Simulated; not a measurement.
**C3H7F2In: single points with varied inputs**

Aim: run C3H7F2In under a spread of inputs, and see what each costs and gives.

Computed with an electronic-structure code, Gaussian basis. Level: the settings change from run to run.

## 1. The relaxed structure

An earlier PBE0-D4 in a triple-zeta def2 set relaxation fixed the geometry. In takes a core potential in def2 sets; no spin-orbit term is included.

SMILES `C[CH](C)[In]([F])[F]`, 13 atoms, charge 0, spin multiplicity 1.

Atoms are counted from 1 here; the program's logs count them from 0.

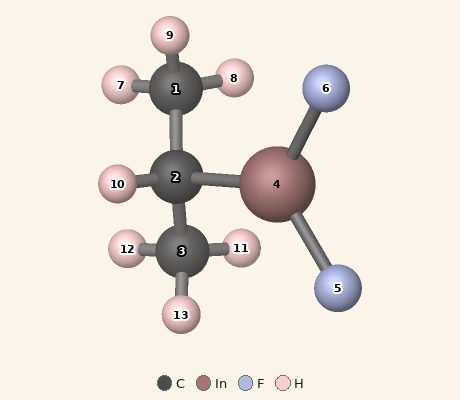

The structure; carbon dark grey, indium brown, fluorine light blue, hydrogen pink; atoms are numbered from 1 in the order of the file.

## 2. r2SCAN50/def2-TZVPP

This run has multiplicity 3, finite nuclei, D4 dispersion, high accuracy, the search for lower states set to full.

Input file in.yaml:

```yaml
crystal:
  periodic: [false, false, false]
  atoms:
    - {symbol: C, position_ang: [-0.676991, -0.336775, 1.315283]}
    - {symbol: C, position_ang: [0.346550, 0.108741, 0.282504]}
    - {symbol: C, position_ang: [0.994666, -1.055944, -0.449414]}
    - {symbol: In, position_ang: [-0.513802, 1.520336, -1.105073]}
    - {symbol: F, position_ang: [0.022983, 1.818545, -2.955231]}
    - {symbol: F, position_ang: [-1.984010, 2.751214, -0.752696]}
    - {symbol: H, position_ang: [-0.194709, -0.989667, 2.052198]}
    - {symbol: H, position_ang: [-1.489667, -0.910626, 0.862647]}
    - {symbol: H, position_ang: [-1.121776, 0.501393, 1.854856]}
    - {symbol: H, position_ang: [1.122731, 0.702112, 0.776449]}
    - {symbol: H, position_ang: [0.258728, -1.661700, -0.984205]}
    - {symbol: H, position_ang: [1.488591, -1.715126, 0.274090]}
    - {symbol: H, position_ang: [1.746716, -0.732493, -1.171408]}
basis:
  gaussian: {orbitals: def2-TZVPP, nuclear_model: gaussian}
magnetization: {spin_polarized: true, initial_magnetization: 2}
hamiltonian: {xc: {name: r2SCAN50}, dispersion: d4}
accuracy: high
scf: {lower_state_search: full}
```

On the command line:

```
$ dft run in.yaml --threads 4 --pin off --events-out ev --progress --plain --max-ram 11315MiB
```

Output (excerpt; [...] marks lines left out):

```text
Functional definition: r2SCAN50
  name "r2SCAN50"
  cite "Bursch, Neugebauer, Ehlert & Grimme, J. Chem. Phys. 156, 134105 (2022) doi:10.1063/5.0086040"
  cite "Furness, Kaplan, Ning, Perdew & Sun, J. Phys. Chem. Lett. 11, 8208 (2020) doi:10.1021/acs.jpclett.0c02405"
  cite "Furness, Kaplan, Ning, Perdew & Sun, J. Phys. Chem. Lett. 11, 9248 (2020) doi:10.1021/acs.jpclett.0c03077"
  parent r2scan
[...]
5541 factors; integrals over basis functions are off by at most 2.4e-8 eV
[...]
mean field -13827.68928984 eV, -508.1582086573 hartree, gradient 4.9e-8 eV, S^2 2.011674; 7 other end points of the search recorded, 0 dependent functions left out
reference -13827.68929333 eV, -508.1582087853 hartree; 33, 31 occupied and 270, 272 virtual orbitals, 5541 factors
Total energy: -13827.77487164 eV, -508.1613537304 hartree
```

Run time: 6.5 min. Hardware: 4 threads of Arm Neoverse V1, shared host; peak memory 3.7 GiB.

⟨S²⟩ 2.012.

## 3. r2SCANh/def2-TZVPD

Options: atoms shaken by 0.03 Å, density fitting with def2-universal-jkfit, D4 dispersion.

Input file in.yaml:

```yaml
crystal:
  periodic: [false, false, false]
  atoms:
    - {symbol: C, position_ang: [-0.690146, -0.385860, 1.321721]}
    - {symbol: C, position_ang: [0.347845, 0.123816, 0.299138]}
    - {symbol: C, position_ang: [1.026184, -1.029811, -0.435609]}
    - {symbol: In, position_ang: [-0.503036, 1.574872, -1.118662]}
    - {symbol: F, position_ang: [0.083670, 1.836483, -2.947875]}
    - {symbol: F, position_ang: [-1.998864, 2.738707, -0.794160]}
    - {symbol: H, position_ang: [-0.215865, -1.015322, 2.022762]}
    - {symbol: H, position_ang: [-1.480463, -0.907153, 0.898878]}
    - {symbol: H, position_ang: [-1.180560, 0.502464, 1.921367]}
    - {symbol: H, position_ang: [1.075047, 0.721168, 0.823600]}
    - {symbol: H, position_ang: [0.218086, -1.627059, -0.912539]}
    - {symbol: H, position_ang: [1.542281, -1.752785, 0.307558]}
    - {symbol: H, position_ang: [1.785030, -0.717381, -1.197663]}
basis:
  gaussian: {orbitals: def2-TZVPD, fitting: {mean_field: def2-universal-jkfit}}
hamiltonian: {xc: {name: r2SCANh}, dispersion: d4}
output: {forces: true}
```

Same command.

Output (excerpt; [...] marks lines left out):

```text
Functional definition: r2SCANh
  name "r2SCANh"
  cite "Bursch, Neugebauer, Ehlert & Grimme, J. Chem. Phys. 156, 134105 (2022) doi:10.1063/5.0086040"
  cite "Furness, Kaplan, Ning, Perdew & Sun, J. Phys. Chem. Lett. 11, 8208 (2020) doi:10.1021/acs.jpclett.0c02405"
  cite "Furness, Kaplan, Ning, Perdew & Sun, J. Phys. Chem. Lett. 11, 9248 (2020) doi:10.1021/acs.jpclett.0c03077"
  parent r2scan
[...]
723 factors; integrals over basis functions are off by at most 1.6e0 eV
[...]
mean field -13834.94146934 eV, -508.4247213380 hartree, gradient 4.6e-5 eV, S^2 0.000000; 0 other end points of the search recorded, 0 dependent functions left out
[...]
reference -13834.94148796 eV, -508.4247220222 hartree; 32, 32 occupied and 278, 278 virtual orbitals, 723 factors
Total energy: -13835.01099392 eV, -508.4272763194 hartree
[...]
Atom 3 at    -0.503036     1.574872    -1.118662 Å, force     0.463331    -0.826368     0.469865 eV/Å
Atom 4 at     0.083670     1.836483    -2.947875 Å, force     0.055618     0.076251    -0.210001 eV/Å
Atom 5 at    -1.998864     2.738707    -0.794160 Å, force    -0.417374     0.377251     0.051295 eV/Å
Atom 6 at    -0.215865    -1.015322     2.022762 Å, force     0.674070    -0.791669     0.931249 eV/Å
Atom 7 at    -1.480463    -0.907153     0.898878 Å, force    -1.471055    -1.063240    -1.022175 eV/Å
Atom 8 at    -1.180560     0.502464     1.921367 Å, force     1.016565    -1.657228    -1.114973 eV/Å
Atom 9 at     1.075047     0.721168     0.823600 Å, force     0.383622     0.285506     0.227788 eV/Å
Atom 10 at     0.218086    -1.627059    -0.912539 Å, force     0.745725     0.194671    -0.016573 eV/Å
Atom 11 at     1.542281    -1.752785     0.307558 Å, force    -0.708197     1.193791    -1.010990 eV/Å
Atom 12 at     1.785030    -0.717381    -1.197663 Å, force    -0.737122    -0.273339     0.631945 eV/Å
Dipole moment:     0.399222    -0.665435     0.690932 e Å
```

It took 8.5 s on 4 threads of Arm Neoverse V1, shared host.

Largest force 3.906 eV/Å, dipole 4.99 D.

## 4. r2SCAN0/def2-TZVPP

This run has D3(BJ) with three-body dispersion.

Input file in.yaml:

```yaml
crystal:
  periodic: [false, false, false]
  atoms:
    - {symbol: C, position_ang: [-0.676991, -0.336775, 1.315283]}
    - {symbol: C, position_ang: [0.346550, 0.108741, 0.282504]}
    - {symbol: C, position_ang: [0.994666, -1.055944, -0.449414]}
    - {symbol: In, position_ang: [-0.513802, 1.520336, -1.105073]}
    - {symbol: F, position_ang: [0.022983, 1.818545, -2.955231]}
    - {symbol: F, position_ang: [-1.984010, 2.751214, -0.752696]}
    - {symbol: H, position_ang: [-0.194709, -0.989667, 2.052198]}
    - {symbol: H, position_ang: [-1.489667, -0.910626, 0.862647]}
    - {symbol: H, position_ang: [-1.121776, 0.501393, 1.854856]}
    - {symbol: H, position_ang: [1.122731, 0.702112, 0.776449]}
    - {symbol: H, position_ang: [0.258728, -1.661700, -0.984205]}
    - {symbol: H, position_ang: [1.488591, -1.715126, 0.274090]}
    - {symbol: H, position_ang: [1.746716, -0.732493, -1.171408]}
basis:
  gaussian: {orbitals: def2-TZVPP}
hamiltonian: {xc: {name: r2SCAN0}, dispersion: d3bjatm}
output: {forces: true}
```

The command is unchanged.

Output (excerpt; [...] marks lines left out):

```text
Functional definition: r2SCAN0
  name "r2SCAN0"
  cite "Bursch, Neugebauer, Ehlert & Grimme, J. Chem. Phys. 156, 134105 (2022) doi:10.1063/5.0086040"
  cite "Furness, Kaplan, Ning, Perdew & Sun, J. Phys. Chem. Lett. 11, 8208 (2020) doi:10.1021/acs.jpclett.0c02405"
  cite "Furness, Kaplan, Ning, Perdew & Sun, J. Phys. Chem. Lett. 11, 9248 (2020) doi:10.1021/acs.jpclett.0c03077"
  parent r2scan
[...]
1746 factors; their error is unknown
[...]
mean field -13834.07889620 eV, -508.3930223598 hartree, gradient 2.5e-5 eV, S^2 0.000000; 0 other end points of the search recorded, 0 dependent functions left out
[...]
reference -13834.07891563 eV, -508.3930230738 hartree; 32, 32 occupied and 271, 271 virtual orbitals, 1746 factors
Total energy: -13834.16729807 eV, -508.3962710686 hartree
Atom 0 at    -0.676991    -0.336775     1.315283 Å, force    -0.079389    -0.037041     0.074961 eV/Å
[...]
Atom 3 at    -0.513802     1.520336    -1.105073 Å, force    -0.071895     0.087395    -0.101188 eV/Å
Atom 4 at     0.022983     1.818545    -2.955231 Å, force    -0.077556    -0.032143     0.244390 eV/Å
Atom 5 at    -1.984010     2.751214    -0.752696 Å, force     0.195773    -0.159365    -0.056456 eV/Å
Atom 6 at    -0.194709    -0.989667     2.052198 Å, force    -0.071989     0.103189    -0.122089 eV/Å
Atom 7 at    -1.489667    -0.910626     0.862647 Å, force     0.136243     0.093496     0.063805 eV/Å
Atom 8 at    -1.121776     0.501393     1.854856 Å, force     0.075343    -0.133220    -0.093015 eV/Å
Atom 9 at     1.122731     0.702112     0.776449 Å, force    -0.119900    -0.099844    -0.072885 eV/Å
Atom 10 at     0.258728    -1.661700    -0.984205 Å, force     0.111095     0.104172     0.090341 eV/Å
Atom 11 at     1.488591    -1.715126     0.274090 Å, force    -0.082676     0.108023    -0.110785 eV/Å
Atom 12 at     1.746716    -0.732493    -1.171408 Å, force    -0.125858    -0.046840     0.118707 eV/Å
Dipole moment:     0.435676    -0.737559     0.708988 e Å
```

Run time: 10 s. Hardware: 4 threads of Arm Neoverse V1, shared host; peak memory 1.1 GiB.

Largest force 0.259 eV/Å, dipole 5.34 D.

## 5. B3LYP5/def2-SVP

Options: atoms shaken by 0.15 Å.

Input file in.yaml:

```yaml
crystal:
  periodic: [false, false, false]
  atoms:
    - {symbol: C, position_ang: [-0.727230, -0.442243, 1.154208]}
    - {symbol: C, position_ang: [0.475093, 0.146195, 0.307899]}
    - {symbol: C, position_ang: [0.888724, -0.949360, -0.256079]}
    - {symbol: In, position_ang: [-0.596470, 1.462863, -1.147763]}
    - {symbol: F, position_ang: [-0.177590, 1.819812, -2.951510]}
    - {symbol: F, position_ang: [-1.931127, 2.962537, -0.464645]}
    - {symbol: H, position_ang: [0.079244, -0.976344, 1.906379]}
    - {symbol: H, position_ang: [-1.413350, -0.903227, 0.921635]}
    - {symbol: H, position_ang: [-1.011262, 0.628271, 1.835113]}
    - {symbol: H, position_ang: [1.011601, 0.498548, 0.702252]}
    - {symbol: H, position_ang: [0.306408, -1.623571, -0.614445]}
    - {symbol: H, position_ang: [1.589410, -1.530490, 0.328653]}
    - {symbol: H, position_ang: [1.872000, -0.635641, -1.142874]}
basis:
  gaussian: {orbitals: def2-SVP}
hamiltonian: {xc: {name: B3LYP5}}
output: {forces: true}
```

Same command.

Output (excerpt; [...] marks lines left out):

```text
Functional definition: B3LYP5
  name "B3LYP5"
  cite "Stephens, Devlin, Chabalowski & Frisch, J. Phys. Chem. 98, 11623 (1994) doi:10.1021/j100096a001"
  cite "Becke, Phys. Rev. A 38, 3098 (1988) doi:10.1103/PhysRevA.38.3098"
  cite "Lee, Yang & Parr, Phys. Rev. B 37, 785 (1988) doi:10.1103/PhysRevB.37.785"
  cite "Vosko, Wilk & Nusair, Can. J. Phys. 58, 1200 (1980) doi:10.1139/p80-159"
[...]
1389 factors; integrals over basis functions are off by at most 9.0e-4 eV
[...]
mean field -13812.69432562 eV, -507.6071538862 hartree, gradient 3.0e-5 eV, S^2 0.000000; 0 other end points of the search recorded, 0 dependent functions left out
[...]
reference -13812.69461305 eV, -507.6071644488 hartree; 32, 32 occupied and 99, 99 virtual orbitals, 1389 factors
Total energy: -13812.69461305 eV, -507.6071644488 hartree
[...]
Atom 3 at    -0.596470     1.462863    -1.147763 Å, force    -1.027643     1.728239     2.887341 eV/Å
Atom 4 at    -0.177590     1.819812    -2.951510 Å, force     0.303075     0.314475    -2.133256 eV/Å
Atom 5 at    -1.931127     2.962537    -0.464645 Å, force     1.215992    -1.582732    -0.714225 eV/Å
Atom 6 at     0.079244    -0.976344     1.906379 Å, force    -2.928491     0.339743    -0.960551 eV/Å
Atom 7 at    -1.413350    -0.903227     0.921635 Å, force   -13.194391    -9.030664    -5.417011 eV/Å
Atom 8 at    -1.011262     0.628271     1.835113 Å, force    -0.107434    -3.383132    -1.520988 eV/Å
Atom 9 at     1.011601     0.498548     0.702252 Å, force    23.767406    17.156330    18.518600 eV/Å
Atom 10 at     0.306408    -1.623571    -0.614445 Å, force    -4.458627    -4.382478    -3.209331 eV/Å
Atom 11 at     1.589410    -1.530490     0.328653 Å, force     0.405892    -0.441645     1.210826 eV/Å
Atom 12 at     1.872000    -0.635641    -1.142874 Å, force    -2.732306    -1.202727     1.636889 eV/Å
Dipole moment:     0.404866    -0.947031     0.493760 e Å
```

Run time: 2.5 s. Hardware: 4 threads of Arm Neoverse V1, shared host.

Largest force 35.910 eV/Å, dipole 5.49 D.

(Part 1 of 2 ends here.)
